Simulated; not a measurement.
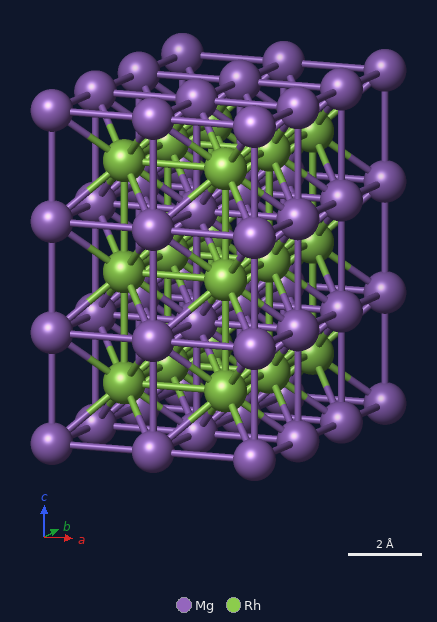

Fig. 1: The structure (ball-and-stick view of the cell of the calculation, repeated 2 × 3 × 3, seen slightly off an axis). An atom can appear more than once, as a periodic image. Near neighbours in the periodic cell (some may lie outside the picture): Mg has 6 Mg at 3.02 to 3.10 Å and 8 Rh at 2.64 Å; Rh has 8 Mg at 2.64 Å and 6 Rh at 3.02 to 3.10 Å.

# Single-point calculation of MgRh

MgRh (2 atoms in the cell), computed with DFT r2SCAN, scalar-relativistic, plane waves, PAW, no spin polarisation.

The structure derives from an entry of the Crystallography Open Database. It belongs to a series of runs on one base structure; here: strain -0.025 along x and y, +0.000 along z, atoms carried along.

## The program's output
```
Engine: dft, aarch64-unknown-linux-gnu
Pseudopotentials: kind: paw
Pseudopotential: Mg, paw, valence charge 10, recommended cutoff 500 eV (meta_gga), Mg.paw
Pseudopotential: Rh, paw, valence charge 17, recommended cutoff 500 eV (meta_gga), Rh.paw
Functional definition: r2SCAN
  parameter k0 = 0.174
  parameter k1 = 0.065
  parameter a1 = 4.9479
  exchange = r2scan_x(k0 = k0, k1 = k1, a1 = a1)
  correlation = r2scan_c
Crystal: 2 atoms, lattice volume = 28.298 Å³
Basis set: ecut = 500 eV, 739 PW (Γ), exchange–correlation on 96×96×96 points (64 copies of the dense FFT grid, shifted against one another)
Bands: 18, of which v1, the nominal top of the filled ones, is band 14 counted from 1 (13 counted from 0)
Symmetry: 16 space group operations
Space group: P4/mmm (ITA 123), of the structure as read, at distance tolerance 3.0e-5 Å
k-points: 405 of 4096
Non-local potential: Mg, projectors of the file, l = 0: 3, l = 1: 2, l = 2: 1
Non-local potential: Rh, projectors of the file, l = 0: 3, l = 1: 2, l = 2: 2, l = 3: 1
PAW form: soft (Blöchl's): semilocal exchange-correlation on the pseudo side does not see the compensation charge
PAW frozen core: Mg, regenerated for the run's functional (the file was generated under x = pbe(κ = 0.804, μ = 0.2195149727645171), c = pbe(β = 0.06672455060314922))
PAW frozen core: Rh, regenerated for the run's functional (the file was generated under x = pbe(κ = 0.804, μ = 0.2195149727645171), c = pbe(β = 0.06672455060314922))
PAW one-centre angular grid: Mg, 302 points (default); XC on 224 Gauss nodes
PAW one-centre angular grid: Rh, 590 points (default); XC on 160 Gauss nodes
Initial density: superposition of atomic densities (neutral atoms: chi_scale 0, normalization atom), corrected by the library's trained network
Initial wavefunctions: pseudopotential atomic-orbital guess
Functional: x = r2scan, c = r2scan; τ floored in thin density (d = 2e-4 eV/Å³)
SCF iter   1: F=—  HF=-8342.557422 eV  |F-HF|=—  |Δ(HF+E_count)|=         —  Δρ=1.09e-2  dr2=2.65e-2  dr2_τ=1.77e-2  ethr=1.77e-3  ⟨swp⟩=4.9  Hψ=32051  notcnv=0
preconditioner: auto → none  [metal: Δε(μ)=0.003 eV  Ē_g=9.924 eV  σ=0.150 eV  W_gap=0.01  n_scr=6 (ndim 8)  ℏωp=23.2 eV  f_vac=0.000  D(μ)=1.02/eV (n_scr^D=6)  sad-step TF]
SCF iter   2: F=—  HF=-8342.591199 eV  |F-HF|=—  |Δ(HF+E_count)|=   3.38e-2  Δρ=6.29e-3  dr2=9.03e-3  dr2_τ=5.09e-4  ethr=9.83e-5  ⟨swp⟩=2.1  Hψ=15362  notcnv=0  defer=108
SCF iter   3: F=—  HF=-8342.590580 eV  |F-HF|=—  |Δ(HF+E_count)|=   6.19e-4  Δρ=2.61e-3  dr2=1.91e-3  dr2_τ=1.49e-4  ethr=3.35e-5  ⟨swp⟩=2.0  Hψ=8989  notcnv=0  defer=108
SCF iter   4: F=—  HF=-8342.590702 eV  |F-HF|=—  |Δ(HF+E_count)|=   1.22e-4  Δρ=2.38e-3  dr2=2.07e-3  dr2_τ=1.67e-4  ethr=7.08e-6  ⟨swp⟩=2.0  Hψ=11821  notcnv=0  defer=108
SCF iter   5: F=—  HF=-8342.590284 eV  |F-HF|=—  |Δ(HF+E_count)|=   4.19e-4  Δρ=2.00e-4  dr2=4.01e-6  dr2_τ=2.19e-7  ethr=7.08e-6  ⟨swp⟩=2.0  Hψ=8644  notcnv=0  defer=108
SCF iter   6: F=—  HF=-8342.590286 eV  |F-HF|=—  |Δ(HF+E_count)|=   1.90e-6  Δρ=5.16e-5  dr2=1.10e-6  dr2_τ=1.35e-7  ethr=1.49e-8  ⟨swp⟩=2.0  Hψ=12645  notcnv=0  defer=108
SCF iter   7: F=-8342.590286 eV  HF=-8342.590286 eV  |F-HF|=4.00e-8  |Δ(HF+E_count)|=   5.55e-8  Δρ=1.30e-5  dr2=6.59e-8  dr2_τ=4.84e-9  ethr=3.70e-10  ⟨swp⟩=4.3  Hψ=26267  notcnv=0
the search or the solves at the SCF's close seem to have found levels that the self-consistency loop had missed (the run counts 1). By its estimate they hold under 1e-12 electrons; where the run keeps them, the occupations were computed again with them
SCF 1 converged in 7 iterations: F = -8342.590286 eV  dr2 = 6.59e-8
  greatest PAW one-centre occupation: 1.000 electrons in one spin orbital (limit 2), on the Rh atom at site 1 (counted from 0), in its partial waves of l = 1
SCF converged after 7 iterations
Free energy (F): -8342.590286 eV
Harris-Foulkes:  -8342.590286 eV  (|F-HF|=4.00e-8)
Internal energy: -8342.578575 eV  (E = F + TS)
E sigma→0 (E₀):  -8342.584430 eV
Entropy (-TS):   -0.011711 eV (-5.855 meV/atom)
Fermi energy:    14.701912 eV
--- Per-component energies (eV) ---
  E_band       = -472.172547
  E_kinetic    = 654.308949
  E_local      = -3174.026868  (includes V_loc(G=0)·N_el)
  E_nonlocal   = 453.671015
  E_hartree    = 1122.305154
  E_xc         = -245.533881
  E_vxc        = -356.693770  (∫ρ·V_xc dr)
  E_paw        = -3901.112202  (= ΣΔE_a)
  E_vpaw       = -318.618016  (= ΣTr[D̂ρ^β])
  E_aug_tail   = 0.000648  (compensation charges beyond the density's cutoff)
  E_vtau       = 24.584694  (kinetic-family band-sum trace: ∫τ·v_τ [+ j·A + Jᵃ·Aᵃ] dr)
  E_ewald      = -3251.795222
  E_core_change = -0.396168  (= ΣΔE_core)
  E_smearing   = -0.011711  (= −TS)
  E_closure    = -0.000000  (closes the sum)
  Σ components = -8342.590286   (vs F -8342.590286, Δ=0.00e0)
--- Forces (eV/Å), atoms counted from 1 ---
  atom   1  Mg    -0.00000000    -0.00000000     0.00000000
  atom   2  Rh    -0.00000000    -0.00000000     0.00000000
  max |Σ_I F_I| component: 6.51e-30 eV/Å
--- Stress (GPa, compression-positive) ---
        6.839526       0.000000       0.000000
        0.000000       6.839526       0.000000
        0.000000       0.000000       4.281785
  P = ⅓ Tr σ = 5.9869 GPa (59.869 kbar)
--- Band table (eV; the first three rows and the last of 405) ---
  k-point 0: bands = ["-64.8461", "-62.1564", "-31.9506", "-31.9256", "-31.9256", "-27.2534", "-27.2533", "-27.2533", "7.1501", "11.4483", "11.4520", "14.3593", "14.3593", "14.4830", "23.3395", "24.1863", "24.1863", "26.9253"]
  k-point 1: bands = ["-64.8458", "-62.1564", "-31.9544", "-31.9252", "-31.9252", "-27.2547", "-27.2534", "-27.2534", "7.2239", "11.4666", "11.4839", "14.3130", "14.3130", "14.4880", "22.8028", "24.2918", "24.2918", "26.9197"]
  k-point 2: bands = ["-64.8449", "-62.1563", "-31.9653", "-31.9240", "-31.9240", "-27.2583", "-27.2536", "-27.2536", "7.4420", "11.5196", "11.5740", "14.1851", "14.1851", "14.5022", "21.6755", "24.5951", "24.5951", "26.6001"]
  k-point 404: bands = ["-64.8198", "-62.1512", "-32.0320", "-32.0320", "-32.0222", "-27.2884", "-27.2884", "-27.2799", "11.1050", "11.1799", "11.1799", "15.5383", "15.6933", "19.5534", "19.6620", "19.6620", "23.5654", "24.6393"]
```

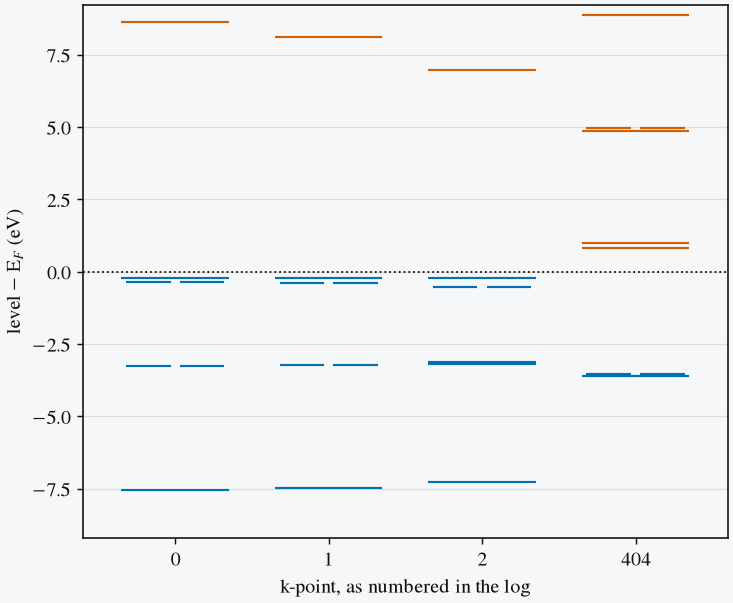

Fig. 2: Kohn–Sham levels near the Fermi level (dotted) at the few k-points that the log prints; levels within 0.02 eV of each other stand side by side. The system is metallic on the full mesh.

The run was set up as follows.

## Input file
```yaml
crystal:
  lattice:
    - [3.02172, 0.0, 0.0]
    - [0.0, 3.02172, 0.0]
    - [0.0, 0.0, 3.0992]
  atoms:
    - { symbol: Mg, position: [0.0, 0.0, 0.0] }
    - { symbol: Rh, position: [0.5, 0.5, 0.5] }
basis:
  ecutwfc: 500
kpoints:
  mp_grid: { grid: [16, 16, 16] }
hamiltonian:
  xc: r2scan
scf:
  occupations: { method: gaussian, width: 0.15 }
output:
  forces: true
  stress: true
  eigenvalues: true
```

Run as:
```bash
dft run input.yaml --threads 1 --pin off --max-ram 2560MiB --backend cpu --events-out ev --progress --plain --runs-dir out
```

## Results in brief

```csv
quantity,value
outcome,converged
space group (tolerance 0.01 Å),P4/mmm (123)
electrons treated,27
free energy,−8342.5903 eV
Fermi energy,14.702 eV
gap on the k-point mesh,none (metallic)
pressure,5.99 GPa
largest force (length of the vector),under 0.001 eV/Å
hardware,"1 thread of Arm Neoverse V1, 24 GiB of memory available, shared host"
wall time,29 s
peak memory,0.53 GiB
```

## Remarks

The cell is under a pressure of 6.0 GPa at this level, so it is not at its equilibrium volume.
